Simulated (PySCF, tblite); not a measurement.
# C10H14O3S: NMR shifts, part 1 of 2

Aim: compute the NMR shifts of C10H14O3S (`Cc1ccc(S(=O)(=O)OC(C)C)cc1`).

Computed with tblite 0.8.0 and PySCF 2.14.0 and routines of our own; the level stands in each step. Atoms count from 0.

**Measured values to compare with.**

From Pretsch, Buehlmann, Badertscher, Structure Determination of Organic Compounds, 4th ed. (2009), for a solution: 1H shift of H19 against TMS 4.7 ppm; 1H shift of H20, H21, H22, H23, H24, H25 against TMS 1.25 ppm.

The results are compared with them further down.

### Step 1. The system as given

28 atoms, charge 0, multiplicity 1; geometry from: force field, distance geometry or constructed start.

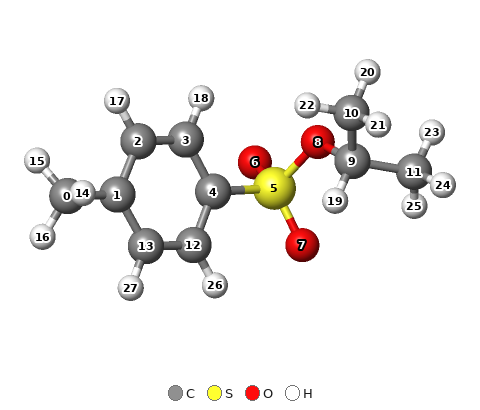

The starting geometry (carbon grey, sulfur yellow, oxygen red, hydrogen white).

### Step 2. Optimising the geometry with GFN2-xTB

Job settings and geometry (Å):

```
{"job": {"kind": "relax", "xc": "GFN2-xTB", "basis": "xTB"}, "charge": 0, "multiplicity": 1}
C     -3.904800     0.874600    -1.874500
C     -2.849500     0.336100    -0.969900
C     -1.996300    -0.699200    -1.398100
C     -0.994900    -1.180300    -0.572300
C     -0.827900    -0.631300     0.708900
S      0.478900    -1.242500     1.739300
O      0.209000    -2.645300     1.961500
O      0.635600    -0.320800     2.856100
O      1.807900    -1.129800     0.794400
C      2.453000     0.128300     0.650600
C      2.852800     0.272800    -0.815800
C      3.679100     0.155700     1.551600
C     -1.653800     0.406100     1.155500
C     -2.653600     0.887200     0.308300
H     -3.506100     1.700100    -2.475000
H     -4.288100     0.096800    -2.536400
H     -4.762900     1.251200    -1.296200
H     -2.130200    -1.131700    -2.391200
H     -0.352100    -1.991100    -0.906000
H      1.785000     0.955500     0.910000
H      3.503900    -0.545300    -1.126600
H      3.372500     1.222200    -0.993200
H      1.971700     0.240200    -1.449300
H      4.355300    -0.675600     1.317800
H      4.230300     1.101500     1.447700
H      3.386900     0.039500     2.603600
H     -1.518900     0.842900     2.138100
H     -3.295200     1.698700     0.658500
```

On the command line:

```
$ OMP_NUM_THREADS=2 python large_run.py task.json out
```

One launch serves the whole session: the jobs run in the order shown.

What it wrote:

```text
step      E/eV     max force
  0   -1197.35989    1.258
  1   -1197.44318    0.731
  2   -1197.47364    0.524
  3   -1197.49566    0.303
  4   -1197.50214    0.391
  5   -1197.50718    0.196
  6   -1197.51126    0.149
  7   -1197.51402    0.123
  8   -1197.51546    0.087
  9   -1197.51606    0.087
 10   -1197.51760    0.074
 11   -1197.51806    0.092
 12   -1197.51906    0.093
 13   -1197.51985    0.087
 14   -1197.52078    0.067
 15   -1197.52175    0.078
 16   -1197.52279    0.080
 17   -1197.52369    0.059
 18   -1197.52434    0.046
 19   -1197.52483    0.050
 20   -1197.52528    0.060
 21   -1197.52578    0.051
 22   -1197.52629    0.058
 23   -1197.52675    0.047
 24   -1197.52712    0.039
 25   -1197.52744    0.045
 26   -1197.52774    0.043
 27   -1197.52800    0.036
 28   -1197.52820    0.040
 29   -1197.52833    0.035
 30   -1197.52847    0.030
 31   -1197.52865    0.034
 32   -1197.52886    0.030
 33   -1197.52904    0.024
 34   -1197.52915    0.020
 35   -1197.52922    0.016
```

Along the way:

| step | energy from step 0 (eV) | largest force (eV/Å) |
| --- | --- | --- |
| 0 | 0.0000 | 1.2583 |
| 1 | -0.0833 | 0.7314 |
| 2 | -0.1137 | 0.5234 |
| 3 | -0.1358 | 0.3029 |
| 4 | -0.1423 | 0.3907 |
| 5 | -0.1473 | 0.1959 |
| 6 | -0.1514 | 0.1484 |
| 7 | -0.1541 | 0.1229 |
| 8 | -0.1556 | 0.0875 |
| 10 | -0.1577 | 0.0738 |
| 12 | -0.1592 | 0.0930 |
| 14 | -0.1609 | 0.0664 |
| 16 | -0.1629 | 0.0808 |
| 18 | -0.1644 | 0.0461 |
| 20 | -0.1654 | 0.0592 |
| 22 | -0.1664 | 0.0575 |
| 24 | -0.1672 | 0.0385 |
| 26 | -0.1679 | 0.0426 |
| 28 | -0.1683 | 0.0402 |
| 31 | -0.1688 | 0.0336 |
| 32 | -0.1690 | 0.0305 |
| 33 | -0.1691 | 0.0242 |
| 34 | -0.1693 | 0.0203 |
| 35 | -0.1693 | 0.0160 |

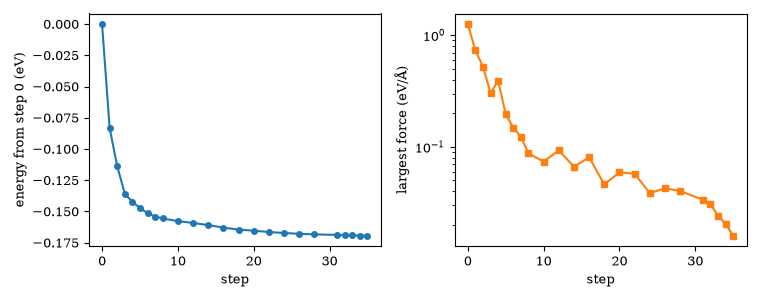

Energy and largest force along the relaxation.

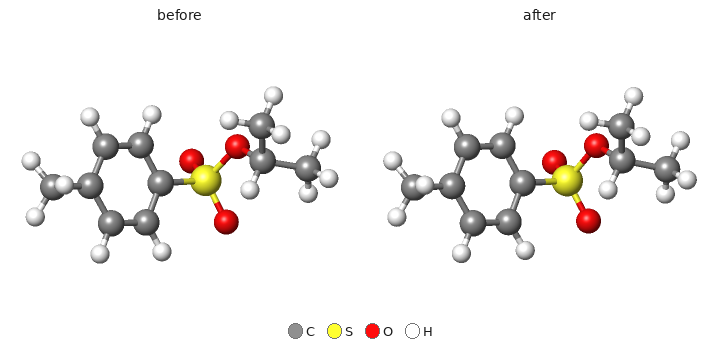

The geometry before (left) and after (right).

Close pairs (by a distance rule), those that changed most:

| bond | before (Å) | after (Å) | change (Å) |
| --- | --- | --- | --- |
| S5–O8 | 1.635 | 1.603 | -0.031 |
| C3–C4 | 1.404 | 1.380 | -0.024 |
| S5–O7 | 1.456 | 1.434 | -0.023 |
| S5–O6 | 1.446 | 1.425 | -0.020 |
| C4–C12 | 1.399 | 1.379 | -0.020 |
| C1–C2 | 1.408 | 1.393 | -0.016 |
| C1–C13 | 1.406 | 1.392 | -0.014 |
| C0–H16 | 1.101 | 1.087 | -0.014 |

The end geometry stands in the next job.

### Step 3. Optimising the geometry at PBE0-D3(BJ)/def2-SVP

Job settings and geometry (Å):

```
{"job": {"xc": "PBE0", "basis": "def2-SVP", "d3": "d3bj", "grid": 1, "kind": "geom"}, "charge": 0, "multiplicity": 1}
C     -3.901177     0.856283    -1.855085
C     -2.817170     0.340064    -0.959866
C     -1.979521    -0.688048    -1.385297
C     -0.966198    -1.154712    -0.566703
C     -0.786966    -0.582494     0.676385
S      0.501283    -1.221612     1.729646
O      0.260184    -2.601929     1.991611
O      0.696367    -0.326386     2.832143
O      1.773120    -1.167782     0.754663
C      2.427860     0.093685     0.627439
C      2.819866     0.281906    -0.833801
C      3.625775     0.130734     1.568797
C     -1.598889     0.440558     1.119464
C     -2.616141     0.898416     0.298865
H     -3.515406     1.673290    -2.465802
H     -4.258273     0.077160    -2.523923
H     -4.737444     1.237575    -1.274246
H     -2.128706    -1.125898    -2.361820
H     -0.312843    -1.957389    -0.869078
H      1.713184     0.872786     0.924746
H      3.485688    -0.519620    -1.142067
H      3.325578     1.235559    -0.956892
H      1.935999     0.265255    -1.466874
H      4.306842    -0.683297     1.333392
H      4.148423     1.078753     1.474866
H      3.273814     0.014605     2.590224
H     -1.423169     0.855561     2.099157
H     -3.264619     1.693392     0.637376
```

What it wrote:

```text
step   0  E = -1011.91096220  max force = 0.028255
step   1  E = -1011.91575101  max force = 0.005131
step   2  E = -1011.91598052  max force = 0.002352
step   3  E = -1011.91608992  max force = 0.001808
step   4  E = -1011.91622382  max force = 0.002342
step   5  E = -1011.91624193  max force = 0.002700
step   6  E = -1011.91635466  max force = 0.001241
step   7  E = -1011.91639746  max force = 0.000538
step   8  E = -1011.91642568  max force = 0.000784
step   9  E = -1011.91643805  max force = 0.000865
step  10  E = -1011.91644307  max force = 0.000574
step  11  E = -1011.91644495  max force = 0.000249
optimisation converged
```

It took 3.3 min on 2 threads of Intel Xeon at 2.60GHz, shared host; peak memory 1.7 GiB.

The steps of the relaxation:

| step | energy from step 0 (eV) | largest force component (eV/Å) |
| --- | --- | --- |
| 0 | 0.0000 | 1.4529 |
| 1 | -0.1303 | 0.2638 |
| 2 | -0.1366 | 0.1209 |
| 3 | -0.1395 | 0.0930 |
| 4 | -0.1432 | 0.1204 |
| 5 | -0.1437 | 0.1388 |
| 6 | -0.1467 | 0.0638 |
| 7 | -0.1479 | 0.0277 |
| 8 | -0.1487 | 0.0403 |
| 9 | -0.1490 | 0.0445 |
| 10 | -0.1491 | 0.0295 |
| 11 | -0.1492 | 0.0128 |

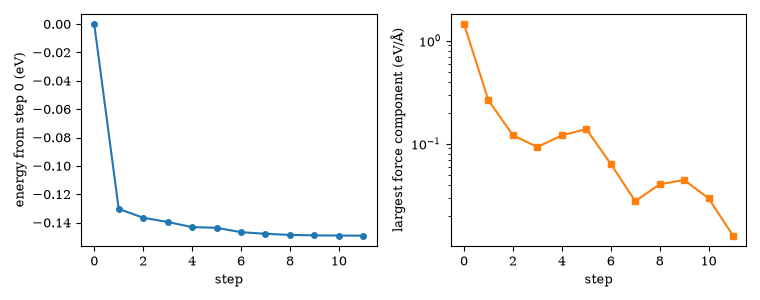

Energy and largest force along the relaxation.

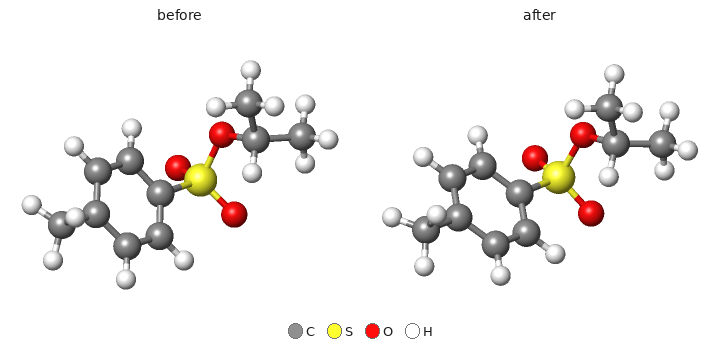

The geometry before (left) and after (right).

Close pairs (by a distance rule), those that changed most:

| bond | before (Å) | after (Å) | change (Å) |
| --- | --- | --- | --- |
| S5–O7 | 1.434 | 1.454 | +0.021 |
| O8–C9 | 1.427 | 1.446 | +0.019 |
| S5–O6 | 1.425 | 1.444 | +0.019 |
| C3–C4 | 1.380 | 1.395 | +0.015 |
| C10–H20 | 1.087 | 1.100 | +0.014 |
| C11–H24 | 1.087 | 1.100 | +0.014 |
| C3–H18 | 1.078 | 1.092 | +0.014 |
| C10–H21 | 1.086 | 1.100 | +0.013 |

The next job starts from the end point, and lists it.

| at the end point | value |
| --- | --- |
| point group (found at 0.08 Å tolerance) | C1 |
| rotational constants (GHz, main isotopes) | 1.061, 0.392, 0.352 |
| dipole moment (D) | 5.79 |

### Step 4. NMR shifts: GIAO PBE0/pcSseg-2

Job settings and geometry (Å):

```
{"job": {"kind": "nmr", "xc": "PBE0", "basis": "pcSseg-2", "pop": true}, "charge": 0, "multiplicity": 1}
C     -3.367608     0.865338    -1.430302
C     -2.301999     0.271337    -0.558064
C     -1.697771    -0.948682    -0.897273
C     -0.689766    -1.495477    -0.113503
C     -0.274881    -0.808249     1.027376
S      1.028757    -1.491760     2.010640
O      0.878606    -2.926917     2.075835
O      1.174607    -0.678079     3.206884
O      2.311886    -1.262985     1.055636
C      2.867496     0.068591     0.958004
C      3.261622     0.257747    -0.489676
C      4.011360     0.197639     1.939918
C     -0.862833     0.397678     1.398546
C     -1.873973     0.928270     0.601660
H     -2.920145     1.516272    -2.200045
H     -3.940931     0.087189    -1.953965
H     -4.068927     1.480507    -0.848944
H     -2.032314    -1.483268    -1.790223
H     -0.229893    -2.452330    -0.368687
H      2.076671     0.793217     1.220463
H      4.013750    -0.490245    -0.782236
H      3.689397     1.259762    -0.640729
H      2.386989     0.146347    -1.146532
H      4.793974    -0.541889     1.712776
H      4.452796     1.203963     1.883834
H      3.648565     0.029056     2.962774
H     -0.533209     0.896261     2.312191
H     -2.345421     1.871154     0.891014
```

Level: GIAO PBE0/pcSseg-2 NMR shielding, non-relativistic, gas phase.

What it wrote:

```text
start: PBE on a coarse grid of 23293 points
cycle   1  E = -1012.2776649791  dE =  2.325e+00  |g| = 1.496e+00  |ddm| = 4.376e+00
cycle   2  E = -1010.4729703726  dE =  1.805e+00  |g| = 3.444e+00  |ddm| = 9.888e+00
cycle   3  E = -1012.6058523913  dE = -2.133e+00  |g| = 6.183e-01  |ddm| = 9.078e+00
cycle   4  E = -1012.6815164878  dE = -7.566e-02  |g| = 2.740e-01  |ddm| = 1.105e+00
cycle   5  E = -1012.6941660222  dE = -1.265e-02  |g| = 1.370e-01  |ddm| = 2.953e-01
cycle   6  E = -1012.6985435304  dE = -4.378e-03  |g| = 2.805e-02  |ddm| = 1.207e-01
cycle   7  E = -1012.6986976302  dE = -1.541e-04  |g| = 1.317e-02  |ddm| = 3.748e-02
cycle   8  E = -1012.6987339406  dE = -3.631e-05  |g| = 5.112e-03  |ddm| = 1.576e-02
final grid: 211328 points
cycle   9  E = -1012.7589476993  dE = -1.045e-02  |g| = 7.940e-02  |ddm| = 6.077e-01
cycle  10  E = -1012.7567713744  dE =  2.176e-03  |g| = 1.343e-01  |ddm| = 2.962e-01
cycle  11  E = -1012.7601502306  dE = -3.379e-03  |g| = 1.547e-02  |ddm| = 2.131e-01
cycle  12  E = -1012.7601929368  dE = -4.271e-05  |g| = 7.152e-03  |ddm| = 2.353e-02
cycle  13  E = -1012.7602043021  dE = -1.137e-05  |g| = 1.873e-03  |ddm| = 7.567e-03
cycle  14  E = -1012.7602038613  dE =  4.408e-07  |g| = 4.957e-04  |ddm| = 2.753e-03
cycle  15  E = -1012.7602056445  dE = -1.783e-06  |g| = 1.610e-04  |ddm| = 1.061e-03
cycle  16  E = -1012.7602028417  dE =  2.803e-06  |g| = 6.388e-05  |ddm| = 1.173e-03
converged SCF energy = -1012.7602028417

GIAO shielding tensors (ppm)
atom      isotropic    diamagn.    paramagn.     s11        s22        s33       span
  0 C      160.131     237.829     -77.697    139.039    154.280    187.076     48.037
  1 C       28.981     256.660    -227.679    -77.877     -8.984    173.802    251.678
  2 C       44.608     259.427    -214.818    -62.273     35.573    160.525    222.798
  3 C       45.203     260.769    -215.566    -59.478     20.563    174.525    234.003
  4 C       38.089     262.876    -224.787    -42.872     25.079    132.059    174.931
  5 S      152.884    1049.564    -896.679    -11.811    129.416    341.048    352.859
  6 O      104.044     389.367    -285.323     69.214    112.613    130.304     61.090
  7 O      118.022     393.857    -275.835     79.656    124.224    150.185     70.529
  8 O       95.140     401.513    -306.373     -1.201     66.719    219.903    221.104
  9 C      109.145     250.708    -141.563     72.226    101.027    154.182     81.956
 10 C      160.542     243.877     -83.335    142.718    154.875    184.033     41.316
 11 C      159.216     234.761     -75.545    141.604    152.002    184.043     42.439
 12 C       45.435     259.534    -214.099    -60.105     23.644    172.766    232.872
 13 C       46.730     258.863    -212.133    -57.940     37.607    160.522    218.462
 14 H       28.592      29.222      -0.629     25.646     25.810     34.322      8.676
 15 H       28.836      26.752       2.084     23.732     28.466     34.309     10.577
 16 H       28.831      26.763       2.068     23.754     28.490     34.250     10.496
 17 H       23.687      35.063     -11.376     19.856     22.849     28.357      8.501
 18 H       23.126      36.241     -13.115     19.229     21.232     28.916      9.687
 19 H       27.296      41.022     -13.727     24.170     27.317     30.400      6.230
 20 H       30.282      30.562      -0.280     27.305     28.016     35.525      8.220
 21 H       30.629      31.573      -0.944     26.728     27.845     37.313     10.585
 22 H       30.651      35.882      -5.231     25.028     31.447     35.479     10.451
 23 H       30.113      25.082       5.031     27.003     28.041     35.296      8.292
 24 H       30.389      26.442       3.947     26.467     27.461     37.240     10.773
 25 H       29.204      26.764       2.440     23.965     29.967     33.681      9.715
 26 H       23.093      36.540     -13.447     19.154     21.166     28.958      9.804
 27 H       23.767      34.803     -11.035     19.852     23.028     28.422      8.571
```

It took 72 s on 2 threads of Intel Xeon at 2.60GHz, shared host; peak memory 1.9 GiB.

Shifts follow as δ = σ(reference) − σ, with reference shieldings (ppm) from runs at the same level and on the same kind of geometry: 1H TMS 31.25, 13C TMS 184.1, 17O H2O 328.2, 33S CS2 503. The references are single molecules in the gas phase, so shifts against H2O, NH3, PH3, H3PO4 or CFCl3 are not on the usual liquid scales and can be off by tens of ppm. Atoms listed in one row are averaged.

| atoms | environment | σ (ppm) | δ (ppm) | measured |
| --- | --- | --- | --- | --- |
| C1 | substituted aromatic carbon | 29.0 | 155.1 | – |
| C4 | aromatic carbon bearing sulfur | 38.1 | 146.0 | – |
| C3, C12 | aromatic CH | 45.3 | 138.8 | – |
| C2, C13 | aromatic CH | 45.7 | 138.5 | – |
| C9 | sp3 CH bonded to O | 109.1 | 75.0 | – |
| C10, C11 | methyl carbon | 159.9 | 24.2 | – |
| C0 | methyl carbon on an aromatic ring | 160.1 | 24.0 | – |
| H18, H26 | hydrogen on an aromatic CH | 23.11 | 8.14 | – |
| H17, H27 | hydrogen on an aromatic CH | 23.73 | 7.52 | – |
| H19 | hydrogen on an sp3 CH bonded to O | 27.30 | 3.95 | 4.70 |
| H14, H15, H16 | hydrogen on a methyl carbon on an aromatic ring | 28.75 | 2.49 | – |
| H20, H21, H22, H23, H24, H25 | hydrogen on a methyl carbon | 30.21 | 1.03 | 1.25 |
| S5 | sulfonyl sulfur | 153 | 350 | – |
| O8 | oxygen bonded to C, S | 95.1 | 233.0 | – |
| O6, O7 | S=O oxygen | 111.0 | 217.1 | – |

Measured values: solution, not stated per compound (mostly CDCl3 or CCl4); Pretsch, Buehlmann, Badertscher, Structure Determination of Organic Compounds, 4th ed. (2009), against TMS.

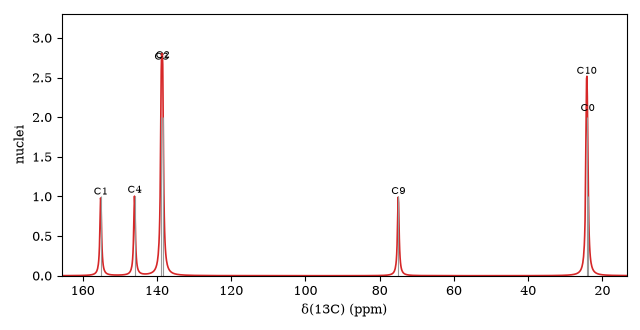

13C lines at the computed shifts, without couplings. Lines are broadened to a width of 0.52 ppm (Lorentzian).

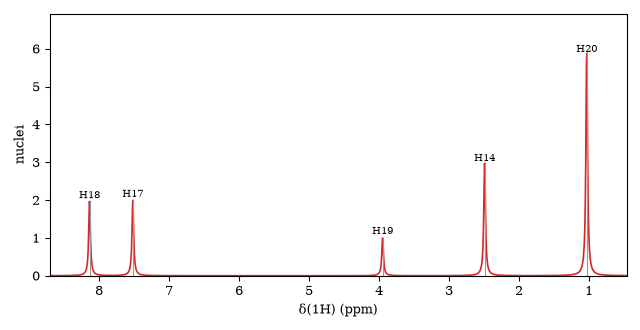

1H lines at the computed shifts, without couplings. Lines are broadened to a width of 0.03 ppm (Lorentzian).

The run also stored atomic charges by several schemes (e):

| atoms | Mulliken | IAO | Hirshfeld | ESP fit |
| --- | --- | --- | --- | --- |
| C0 | -0.07 | -0.43 | -0.12 | -0.68 |
| C1 | 0.24 | 0.04 | 0.02 | 0.49 |
| C2, C13 | -0.14 | -0.16 | -0.05 | -0.35 |
| C3, C12 | 0.01 | -0.13 | -0.04 | -0.01 |
| C4 | -0.11 | -0.27 | -0.04 | -0.18 |
| S5 | 0.94 | 2.21 | 0.52 | 1.00 |
| O6, O7 | -0.47 | -0.88 | -0.29 | -0.49 |
| O8 | -0.43 | -0.61 | -0.13 | -0.43 |
| C9 | 0.14 | 0.10 | 0.04 | 0.71 |
| C10, C11 | -0.04 | -0.43 | -0.13 | -0.67 |

IAO charges:

C0 -0.43; C1 0.04; C2 -0.16; C3 -0.13; C4 -0.27; S5 2.21; O6 -0.87; O7 -0.89; O8 -0.61; C9 0.10; C10 -0.43; C11 -0.44; C12 -0.14; C13 -0.16; H14 0.16; H15 0.16; H16 0.15; H17 0.15; H18 0.18; H19 0.13; H20 0.15; H21 0.15; H22 0.15; H23 0.15; H24 0.15; H25 0.17; H26 0.18; H27 0.15

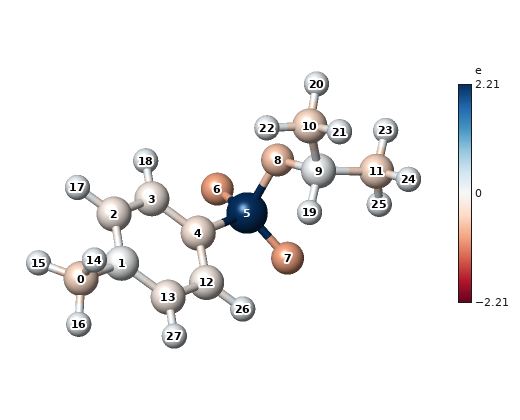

IAO charges, as colours on the atoms.

Mayer bond orders: C0–C1 0.99, C1–C2 1.34, C2–C3 1.46, C3–C4 1.37, C4–S5 0.95, S5–O6 1.80, S5–O7 1.76, S5–O8 1.00, O8–C9 0.76, C9–C10 0.97, C9–C11 0.98, C4–C12 1.32, C12–C13 1.42, C13–C1 1.35.

Ring of atoms C1, C2, C3, C4, C12, C13: NICS(0) -9.0, NICS(1) -10.1, NICS(1)zz -27.5 ppm (means of both faces).

(Continued in part 2 of 2.)
